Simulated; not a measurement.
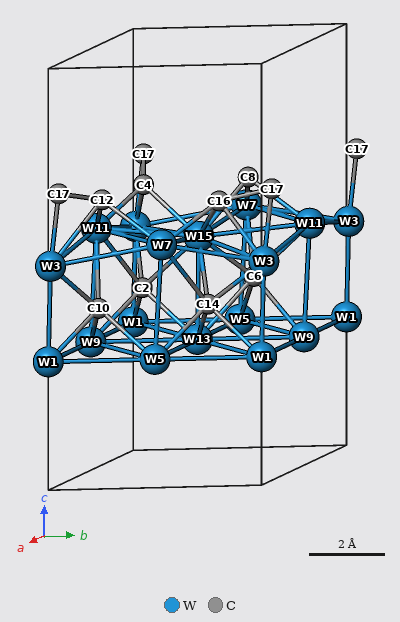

*The input geometry (ball-and-stick view of the cell of the calculation, with the vacuum cut short, seen slightly off an axis; atoms are numbered from 1 in the order of the input).*

## Molecular dynamics of W₈C₉ (part 1 of 2)

The run: molecular dynamics of W₈C₉ (slab, 17 atoms in the cell). Method and program: DFT PBE, scalar-relativistic, plane waves, PAW, PAW set soft_1, no spin polarisation.

The structure derives from an entry of the Crystallography Open Database. One setting was made poor on purpose. The input holds or restrains some coordinates. It belongs to a series of runs on one base structure; here: dynamics from the last frame of the run before. Figures and captions count atoms from 1; the log counts them from 0 in places.

**The input**
```yaml
crystal:
  lattice:
    - [5.7958, 0.0, 0.0]
    - [-2.8979, 5.01931, 0.0]
    - [0.0, 0.0, 15.24335]
  atoms:
    - { symbol: W, position: [0.0, 0.0, 0.0656024] }
    - { symbol: C, position: [0.3052197, 0.16389896, 0.14806493] }
    - { symbol: W, position: [0.01055047, 0.01480674, 0.23904757] }
    - { symbol: C, position: [0.28266269, 0.1610016, 0.3327432] }
    - { symbol: W, position: [0.0, 0.5, 0.0656024] }
    - { symbol: C, position: [0.36407584, 0.71090272, 0.16762639] }
    - { symbol: W, position: [0.01460864, 0.53734601, 0.27337378] }
    - { symbol: C, position: [0.34129246, 0.67482698, 0.34597173] }
    - { symbol: W, position: [0.5, 0.0, 0.0656024] }
    - { symbol: C, position: [0.83211685, 0.16933122, 0.14863372] }
    - { symbol: W, position: [0.49292159, 0.02358508, 0.27023234] }
    - { symbol: C, position: [0.84964911, 0.19220453, 0.34600606] }
    - { symbol: W, position: [0.5, 0.5, 0.0656024] }
    - { symbol: C, position: [0.83269406, 0.68216331, 0.15169336] }
    - { symbol: W, position: [0.514015, 0.51233275, 0.25274007] }
    - { symbol: C, position: [0.87664092, 0.75207898, 0.34075351] }
    - { symbol: C, position: [0.9946032, 1.04620755, 0.36871087] }
basis:
  ecutwfc: 420.0
kpoints:
  mp_grid: { grid: [2, 2, 1] }
hamiltonian:
  xc: pbe
  pseudopotentials: { kind: paw, paw: { folder: soft_1 } }
scf:
  occupations: { method: fermi_dirac, width: 0.05 }
  lower_state_search: "off"
  max_iter: 55
md:
  timestep: 6
  n_steps: 150
  ensemble: nvt_langevin
  temperature: 1800.0
  initial_velocities: maxwell_boltzmann
  seed: 139021
  friction: 0.005
  constraints: [{ sites: [0, 4, 8, 12] }]
```

Hardware: 1 thread of Arm Neoverse V1, 24 GiB of memory available, shared host.

Launched with:
```bash
dft run input.yaml --threads 1 --pin off --max-ram 3072MiB --backend cpu --events-out ev --progress --plain --runs-dir out
```

**The program's output**
```
Warning: md: disabling space-group detection — thermal motion breaks the input geometry's symmetry, so no spatial operation reduces the k-mesh or symmetrises the density; time reversal is kept, so that k and −k are solved as one point where they differ and the mesh holds both, and exact exchange and, on two spinor components, a DFT+U term hold to it where the run has them: on two components no moment then forms, and a state that bears one, which a typed moment (crystal.atoms[].spin; refused beside efield: under a hybrid functional) reaches, can lie lower, under hf by electronvolts; crystal.symmetry.detect: false (a key that needs symmetry detection or time reversal refuses this as the deck is read) with time_reversal: false beside it drops time reversal too
Engine: dft, aarch64-unknown-linux-gnu
Pseudopotentials: kind: paw
Pseudopotential: W, paw, valence charge 14, recommended cutoff 420 eV (normal), [file]
Pseudopotential: C, paw, valence charge 4, recommended cutoff 420 eV (normal), [file]
Functional definition: PBE
  parameter kappa = 0.804
  parameter beta = 0.06672455060314922
  exchange = pbe_x(kappa = kappa, mu = beta*pi^2/3)
  correlation = pbe_c(beta = beta)
Crystal: 17 atoms, lattice volume = 443.443 Å³
Basis set: ecut = 420 eV, 8727 PW (Γ), exchange–correlation on 80×80×216 points (8 copies of the dense FFT grid, shifted against one another)
Bands: 91, of which v1, the nominal top of the filled ones, is band 74 counted from 1 (73 counted from 0)
Symmetry: 1 space group operations
k-points: 4
Non-local potential: W, projectors of the file, l = 0: 3, l = 1: 2, l = 2: 2, l = 3: 1
Non-local potential: C, projectors of the file, l = 0: 2, l = 1: 2, l = 2: 1
PAW form: soft (Blöchl's): semilocal exchange-correlation on the pseudo side does not see the compensation charge
PAW one-centre angular grid: W, 590 points (default); XC on 64 Gauss nodes
PAW one-centre angular grid: C, 110 points (default); XC on 64 Gauss nodes
Initial density: superposition of atomic densities (neutral atoms: chi_scale 0, normalization atom)
Initial wavefunctions: pseudopotential atomic-orbital guess
Functional: x = pbe(κ = 0.804, μ = 0.2195149727645171), c = pbe(β = 0.06672455060314922)
SCF iter   1: F=—  HF=-85345.173642 eV  |F-HF|=—  |Δ(HF+E_count)|=         —  Δρ=8.92e-2  dr2=9.41e1  ethr=3.10e-3  ⟨swp⟩=8.2  Hψ=1747  notcnv=0  defer=17
preconditioner: auto → LDOS  [insulator: Δε(μ)=0.257 eV  Ē_g=8.330 eV  σ=0.050 eV  W_gap=0.63  n_scr=82 (ndim 8)  ℏωp=16.2 eV  f_vac=0.479  D(μ)=7.53/eV (n_scr^D=38)  ε∞_Penn≈4.8  β→1.0]
SCF iter   2: F=—  HF=-85338.794700 eV  |F-HF|=—  |Δ(HF+E_count)|=    6.38e0  Δρ=7.66e-2  dr2=4.58e1  ethr=3.10e-3  ⟨swp⟩=5.0  Hψ=1030  notcnv=0  defer=20
SCF iter   3: F=—  HF=-85330.658725 eV  |F-HF|=—  |Δ(HF+E_count)|=    8.14e0  Δρ=1.14e-2  dr2=2.10e0  ethr=3.10e-3  ⟨swp⟩=4.0  Hψ=960  notcnv=0  defer=21
SCF iter   4: F=—  HF=-85330.441595 eV  |F-HF|=—  |Δ(HF+E_count)|=   2.17e-1  Δρ=4.40e-3  dr2=2.12e-1  ethr=1.42e-3  ⟨swp⟩=2.0  Hψ=594  notcnv=0  defer=21
SCF iter   5: F=—  HF=-85330.413411 eV  |F-HF|=—  |Δ(HF+E_count)|=   2.82e-2  Δρ=1.08e-3  dr2=6.74e-3  ethr=1.44e-4  ⟨swp⟩=2.8  Hψ=570  notcnv=0  defer=20
SCF iter   6: F=—  HF=-85330.413466 eV  |F-HF|=—  |Δ(HF+E_count)|=   5.58e-5  Δρ=4.21e-4  dr2=1.24e-3  ethr=4.55e-6  ⟨swp⟩=3.2  Hψ=689  notcnv=0  defer=20
SCF iter   7: F=—  HF=-85330.413578 eV  |F-HF|=—  |Δ(HF+E_count)|=   1.12e-4  Δρ=1.53e-4  dr2=1.26e-4  ethr=8.36e-7  ⟨swp⟩=2.0  Hψ=501  notcnv=0  defer=20
SCF iter   8: F=—  HF=-85330.413633 eV  |F-HF|=—  |Δ(HF+E_count)|=   5.41e-5  Δρ=4.73e-5  dr2=1.16e-5  ethr=8.52e-8  ⟨swp⟩=2.0  Hψ=509  notcnv=0  defer=20
SCF iter   9: F=—  HF=-85330.414037 eV  |F-HF|=—  |Δ(HF+E_count)|=   4.05e-4  Δρ=1.76e-5  dr2=1.25e-6  ethr=7.82e-9  ⟨swp⟩=3.2  Hψ=784  notcnv=0  defer=20
SCF iter  10: F=—  HF=-85330.414038 eV  |F-HF|=—  |Δ(HF+E_count)|=   1.08e-6  Δρ=5.55e-6  dr2=1.60e-7  ethr=8.44e-10  ⟨swp⟩=2.0  Hψ=513  notcnv=0  defer=20
SCF iter  11: F=-85330.414038 eV  HF=-85330.414038 eV  |F-HF|=6.37e-9  |Δ(HF+E_count)|=   7.19e-8  Δρ=1.88e-6  dr2=1.55e-8  ethr=1.15e-11  ⟨swp⟩=4.0  Hψ=1613  notcnv=0
SCF 1 converged in 11 iterations: F = -85330.414038 eV  dr2 = 1.55e-8
  greatest PAW one-centre occupation: 0.999 electrons in one spin orbital (limit 2), on the W atom at site 2 (counted from 0), in its partial waves of l = 0
md step     0: t =     0.00 fs  T =  1800.0 K  F+E_penalty+E_count = -85330.41403840 eV  E_kin = 3.024684 eV  (11 SCF iters)
Initial density: handed on by an earlier stage of this run
Initial wavefunctions: those handed on with the density
iter 1 solved again at ethr=9.24e-4 eV; its pass at ethr=3.10e-3 eV (dr2=1.37e0 eV) is discarded
SCF iter   1: F=—  HF=-85330.558602 eV  |F-HF|=—  |Δ(HF+E_count)|=         —  Δρ=1.37e-2  dr2=1.33e0  ethr=9.24e-4  ⟨swp⟩=5.2  Hψ=2144  notcnv=0  defer=2
preconditioner: auto → LDOS  [metal: Δε(μ)=0.062 eV  Ē_g=7.128 eV  σ=0.050 eV  W_gap=0.30  n_scr=82 (ndim 8)  ℏωp=16.2 eV  f_vac=0.490  D(μ)=7.61/eV (n_scr^D=50)  β→1.0]
SCF iter   2: F=—  HF=-85330.435179 eV  |F-HF|=—  |Δ(HF+E_count)|=   1.23e-1  Δρ=8.76e-3  dr2=7.41e-1  ethr=8.97e-4  ⟨swp⟩=5.0  Hψ=675  notcnv=0  defer=6
SCF iter   3: F=—  HF=-85330.260451 eV  |F-HF|=—  |Δ(HF+E_count)|=   1.75e-1  Δρ=1.87e-3  dr2=4.54e-2  ethr=5.01e-4  ⟨swp⟩=2.2  Hψ=608  notcnv=0  defer=17
SCF iter   4: F=—  HF=-85330.251316 eV  |F-HF|=—  |Δ(HF+E_count)|=   9.13e-3  Δρ=4.21e-4  dr2=5.92e-4  ethr=3.07e-5  ⟨swp⟩=3.2  Hψ=692  notcnv=0  defer=18
SCF iter   5: F=—  HF=-85330.251646 eV  |F-HF|=—  |Δ(HF+E_count)|=   3.30e-4  Δρ=1.66e-4  dr2=1.81e-4  ethr=4.00e-7  ⟨swp⟩=3.0  Hψ=694  notcnv=0  defer=18
SCF iter   6: F=—  HF=-85330.251643 eV  |F-HF|=—  |Δ(HF+E_count)|=   3.36e-6  Δρ=4.43e-5  dr2=8.33e-6  ethr=1.22e-7  ⟨swp⟩=2.5  Hψ=662  notcnv=0  defer=18
SCF iter   7: F=—  HF=-85330.252038 eV  |F-HF|=—  |Δ(HF+E_count)|=   3.96e-4  Δρ=1.67e-5  dr2=1.67e-6  ethr=5.63e-9  ⟨swp⟩=2.8  Hψ=618  notcnv=0  defer=18
SCF iter   8: F=—  HF=-85330.252039 eV  |F-HF|=—  |Δ(HF+E_count)|=   7.99e-7  Δρ=6.13e-6  dr2=2.22e-7  ethr=1.13e-9  ⟨swp⟩=2.0  Hψ=490  notcnv=0  defer=18
SCF iter   9: F=—  HF=-85330.252039 eV  |F-HF|=—  |Δ(HF+E_count)|=   7.15e-8  Δρ=2.20e-6  dr2=4.08e-8  ethr=1.50e-10  ⟨swp⟩=2.5  Hψ=575  notcnv=0  defer=18
SCF iter  10: F=-85330.252039 eV  HF=-85330.252039 eV  |F-HF|=5.24e-10  |Δ(HF+E_count)|=   7.39e-9  Δρ=7.89e-7  dr2=4.12e-9  ethr=1.15e-11  ⟨swp⟩=5.0  Hψ=1274  notcnv=0
SCF 2 converged in 10 iterations: F = -85330.252039 eV  dr2 = 4.12e-9
md step     1: t =     6.00 fs  T =  1738.0 K  F+E_penalty+E_count = -85330.25203926 eV  E_kin = 2.920520 eV  (10 SCF iters)
[... from here on the SCF iterations and repeated set-up lines of each step are left out, up to the last step ...]
md step     2: t =    12.00 fs  T =  1616.7 K  F+E_penalty+E_count = -85329.83806526 eV  E_kin = 2.716658 eV  (11 SCF iters)
md step     3: t =    18.00 fs  T =  1580.7 K  F+E_penalty+E_count = -85329.74391049 eV  E_kin = 2.656234 eV  (11 SCF iters)
md step     4: t =    24.00 fs  T =  1601.8 K  F+E_penalty+E_count = -85329.59001033 eV  E_kin = 2.691586 eV  (10 SCF iters)
md step     5: t =    30.00 fs  T =  1701.3 K  F+E_penalty+E_count = -85329.80663349 eV  E_kin = 2.858837 eV  (10 SCF iters)
md step     6: t =    36.00 fs  T =  1850.6 K  F+E_penalty+E_count = -85329.60616184 eV  E_kin = 3.109642 eV  (11 SCF iters)
md step     7: t =    42.00 fs  T =  1901.8 K  F+E_penalty+E_count = -85329.77022603 eV  E_kin = 3.195774 eV  (11 SCF iters)
md step     8: t =    48.00 fs  T =  2265.8 K  F+E_penalty+E_count = -85330.38531858 eV  E_kin = 3.807326 eV  (11 SCF iters)
md step     9: t =    54.00 fs  T =  1785.3 K  F+E_penalty+E_count = -85329.49715147 eV  E_kin = 2.999946 eV  (9 SCF iters)
md step    10: t =    60.00 fs  T =  1694.0 K  F+E_penalty+E_count = -85329.45132328 eV  E_kin = 2.846547 eV  (10 SCF iters)
md step    11: t =    66.00 fs  T =  2233.0 K  F+E_penalty+E_count = -85330.58411572 eV  E_kin = 3.752275 eV  (11 SCF iters)
md step    12: t =    72.00 fs  T =  2047.8 K  F+E_penalty+E_count = -85329.97414453 eV  E_kin = 3.441117 eV  (10 SCF iters)
md step    13: t =    78.00 fs  T =  1162.1 K  F+E_penalty+E_count = -85328.27086793 eV  E_kin = 1.952702 eV  (9 SCF iters)
md step    14: t =    84.00 fs  T =  1358.9 K  F+E_penalty+E_count = -85328.81282783 eV  E_kin = 2.283456 eV  (10 SCF iters)
md step    15: t =    90.00 fs  T =  1792.5 K  F+E_penalty+E_count = -85329.75248194 eV  E_kin = 3.012132 eV  (11 SCF iters)
md step    16: t =    96.00 fs  T =  1927.3 K  F+E_penalty+E_count = -85329.34279880 eV  E_kin = 3.238595 eV  (12 SCF iters)
md step    17: t =   102.00 fs  T =  1824.7 K  F+E_penalty+E_count = -85328.93623664 eV  E_kin = 3.066257 eV  (11 SCF iters)
md step    18: t =   108.00 fs  T =  1922.0 K  F+E_penalty+E_count = -85329.20131146 eV  E_kin = 3.229725 eV  (12 SCF iters)
md step    19: t =   114.00 fs  T =  2196.9 K  F+E_penalty+E_count = -85329.78360416 eV  E_kin = 3.691562 eV  (10 SCF iters)
md step    20: t =   120.00 fs  T =  2529.9 K  F+E_penalty+E_count = -85330.25246062 eV  E_kin = 4.251237 eV  (10 SCF iters)
md step    21: t =   126.00 fs  T =  1787.7 K  F+E_penalty+E_count = -85328.07690180 eV  E_kin = 3.004023 eV  (10 SCF iters)
md step    22: t =   132.00 fs  T =  2540.4 K  F+E_penalty+E_count = -85329.91809063 eV  E_kin = 4.268839 eV  (10 SCF iters)
md step    23: t =   138.00 fs  T =  2102.8 K  F+E_penalty+E_count = -85329.23404455 eV  E_kin = 3.533494 eV  (11 SCF iters)
md step    24: t =   144.00 fs  T =  1640.1 K  F+E_penalty+E_count = -85328.25230495 eV  E_kin = 2.755935 eV  (10 SCF iters)
md step    25: t =   150.00 fs  T =  1560.2 K  F+E_penalty+E_count = -85328.65668191 eV  E_kin = 2.621661 eV  (10 SCF iters)
md step    26: t =   156.00 fs  T =  1543.5 K  F+E_penalty+E_count = -85329.13088057 eV  E_kin = 2.593708 eV  (10 SCF iters)
md step    27: t =   162.00 fs  T =  1569.5 K  F+E_penalty+E_count = -85328.90033067 eV  E_kin = 2.637313 eV  (10 SCF iters)
md step    28: t =   168.00 fs  T =  1794.6 K  F+E_penalty+E_count = -85329.66658901 eV  E_kin = 3.015641 eV  (10 SCF iters)
md step    29: t =   174.00 fs  T =  1580.9 K  F+E_penalty+E_count = -85329.08950638 eV  E_kin = 2.656560 eV  (10 SCF iters)
md step    30: t =   180.00 fs  T =  1509.6 K  F+E_penalty+E_count = -85329.14977967 eV  E_kin = 2.536758 eV  (9 SCF iters)
md step    31: t =   186.00 fs  T =  1877.2 K  F+E_penalty+E_count = -85329.76979587 eV  E_kin = 3.154438 eV  (10 SCF iters)
md step    32: t =   192.00 fs  T =  1898.1 K  F+E_penalty+E_count = -85330.25508250 eV  E_kin = 3.189522 eV  (10 SCF iters)
md step    33: t =   198.00 fs  T =  1568.5 K  F+E_penalty+E_count = -85329.21518119 eV  E_kin = 2.635592 eV  (10 SCF iters)
md step    34: t =   204.00 fs  T =  1881.4 K  F+E_penalty+E_count = -85329.82599978 eV  E_kin = 3.161491 eV  (11 SCF iters)
md step    35: t =   210.00 fs  T =  1191.4 K  F+E_penalty+E_count = -85329.15533980 eV  E_kin = 2.001970 eV  (10 SCF iters)
md step    36: t =   216.00 fs  T =   986.2 K  F+E_penalty+E_count = -85328.87098104 eV  E_kin = 1.657219 eV  (9 SCF iters)
md step    37: t =   222.00 fs  T =  1076.7 K  F+E_penalty+E_count = -85329.08221190 eV  E_kin = 1.809200 eV  (9 SCF iters)
md step    38: t =   228.00 fs  T =  1497.8 K  F+E_penalty+E_count = -85329.97511044 eV  E_kin = 2.516894 eV  (9 SCF iters)
md step    39: t =   234.00 fs  T =  1543.6 K  F+E_penalty+E_count = -85330.17615607 eV  E_kin = 2.593759 eV  (10 SCF iters)
md step    40: t =   240.00 fs  T =  1338.9 K  F+E_penalty+E_count = -85329.08902455 eV  E_kin = 2.249933 eV  (10 SCF iters)
md step    41: t =   246.00 fs  T =  1865.4 K  F+E_penalty+E_count = -85330.05236157 eV  E_kin = 3.134589 eV  (10 SCF iters)
md step    42: t =   252.00 fs  T =  1406.4 K  F+E_penalty+E_count = -85329.02602188 eV  E_kin = 2.363312 eV  (10 SCF iters)
md step    43: t =   258.00 fs  T =  1510.4 K  F+E_penalty+E_count = -85329.03100737 eV  E_kin = 2.538090 eV  (10 SCF iters)
md step    44: t =   264.00 fs  T =  1720.2 K  F+E_penalty+E_count = -85329.52115495 eV  E_kin = 2.890571 eV  (9 SCF iters)
md step    45: t =   270.00 fs  T =  2388.3 K  F+E_penalty+E_count = -85330.03908554 eV  E_kin = 4.013316 eV  (10 SCF iters)
md step    46: t =   276.00 fs  T =  1833.7 K  F+E_penalty+E_count = -85329.68086442 eV  E_kin = 3.081310 eV  (10 SCF iters)
md step    47: t =   282.00 fs  T =  1483.3 K  F+E_penalty+E_count = -85329.03383031 eV  E_kin = 2.492557 eV  (10 SCF iters)
md step    48: t =   288.00 fs  T =  2118.2 K  F+E_penalty+E_count = -85329.83526255 eV  E_kin = 3.559455 eV  (10 SCF iters)
md step    49: t =   294.00 fs  T =  1873.1 K  F+E_penalty+E_count = -85329.53178185 eV  E_kin = 3.147444 eV  (10 SCF iters)
md step    50: t =   300.00 fs  T =  1909.5 K  F+E_penalty+E_count = -85329.45391817 eV  E_kin = 3.208617 eV  (10 SCF iters)
md step    51: t =   306.00 fs  T =  1895.3 K  F+E_penalty+E_count = -85329.33221609 eV  E_kin = 3.184855 eV  (10 SCF iters)
md step    52: t =   312.00 fs  T =  1758.4 K  F+E_penalty+E_count = -85329.38787467 eV  E_kin = 2.954764 eV  (9 SCF iters)
md step    53: t =   318.00 fs  T =  2019.5 K  F+E_penalty+E_count = -85330.04386193 eV  E_kin = 3.393456 eV  (10 SCF iters)
md step    54: t =   324.00 fs  T =  1977.1 K  F+E_penalty+E_count = -85329.79259719 eV  E_kin = 3.322213 eV  (11 SCF iters)
md step    55: t =   330.00 fs  T =  2067.5 K  F+E_penalty+E_count = -85330.43526494 eV  E_kin = 3.474252 eV  (10 SCF iters)
md step    56: t =   336.00 fs  T =  1714.6 K  F+E_penalty+E_count = -85329.52898878 eV  E_kin = 2.881120 eV  (9 SCF iters)
md step    57: t =   342.00 fs  T =  1381.6 K  F+E_penalty+E_count = -85328.97336930 eV  E_kin = 2.321590 eV  (9 SCF iters)
md step    58: t =   348.00 fs  T =  1842.6 K  F+E_penalty+E_count = -85329.47874606 eV  E_kin = 3.096201 eV  (10 SCF iters)
md step    59: t =   354.00 fs  T =  1864.1 K  F+E_penalty+E_count = -85329.78502567 eV  E_kin = 3.132387 eV  (11 SCF iters)
md step    60: t =   360.00 fs  T =  2270.1 K  F+E_penalty+E_count = -85330.08315473 eV  E_kin = 3.814594 eV  (10 SCF iters)
md step    61: t =   366.00 fs  T =  2329.5 K  F+E_penalty+E_count = -85330.20217735 eV  E_kin = 3.914506 eV  (11 SCF iters)
md step    62: t =   372.00 fs  T =  1787.0 K  F+E_penalty+E_count = -85329.30891607 eV  E_kin = 3.002795 eV  (11 SCF iters)
md step    63: t =   378.00 fs  T =  1339.0 K  F+E_penalty+E_count = -85328.83699078 eV  E_kin = 2.250006 eV  (10 SCF iters)
md step    64: t =   384.00 fs  T =  1715.6 K  F+E_penalty+E_count = -85329.35819778 eV  E_kin = 2.882874 eV  (10 SCF iters)
md step    65: t =   390.00 fs  T =  2221.7 K  F+E_penalty+E_count = -85330.39047305 eV  E_kin = 3.733288 eV  (10 SCF iters)
md step    66: t =   396.00 fs  T =  2339.7 K  F+E_penalty+E_count = -85330.66784059 eV  E_kin = 3.931614 eV  (9 SCF iters)
md step    67: t =   402.00 fs  T =  1900.3 K  F+E_penalty+E_count = -85330.23310382 eV  E_kin = 3.193249 eV  (10 SCF iters)
md step    68: t =   408.00 fs  T =  1526.6 K  F+E_penalty+E_count = -85329.29833836 eV  E_kin = 2.565329 eV  (10 SCF iters)
md step    69: t =   414.00 fs  T =  1932.3 K  F+E_penalty+E_count = -85330.22657642 eV  E_kin = 3.246972 eV  (10 SCF iters)
md step    70: t =   420.00 fs  T =  1633.8 K  F+E_penalty+E_count = -85329.37985814 eV  E_kin = 2.745352 eV  (10 SCF iters)
md step    71: t =   426.00 fs  T =  1495.0 K  F+E_penalty+E_count = -85328.94510815 eV  E_kin = 2.512100 eV  (10 SCF iters)
md step    72: t =   432.00 fs  T =  1783.5 K  F+E_penalty+E_count = -85329.27802988 eV  E_kin = 2.996915 eV  (10 SCF iters)
md step    73: t =   438.00 fs  T =  1786.0 K  F+E_penalty+E_count = -85329.49262627 eV  E_kin = 3.001127 eV  (11 SCF iters)
md step    74: t =   444.00 fs  T =  1650.8 K  F+E_penalty+E_count = -85328.89577693 eV  E_kin = 2.774004 eV  (10 SCF iters)
md step    75: t =   450.00 fs  T =  1616.9 K  F+E_penalty+E_count = -85329.06687061 eV  E_kin = 2.717066 eV  (10 SCF iters)
md step    76: t =   456.00 fs  T =  1583.2 K  F+E_penalty+E_count = -85329.47969660 eV  E_kin = 2.660449 eV  (10 SCF iters)
md step    77: t =   462.00 fs  T =  1654.2 K  F+E_penalty+E_count = -85329.46304774 eV  E_kin = 2.779754 eV  (9 SCF iters)
```

Run time: the PBE dynamics run behind this (17 atoms in its input) took 27 min (wall time) on one thread of Arm Neoverse V1. The machine was shared, so the time is rough. The program was a development build.
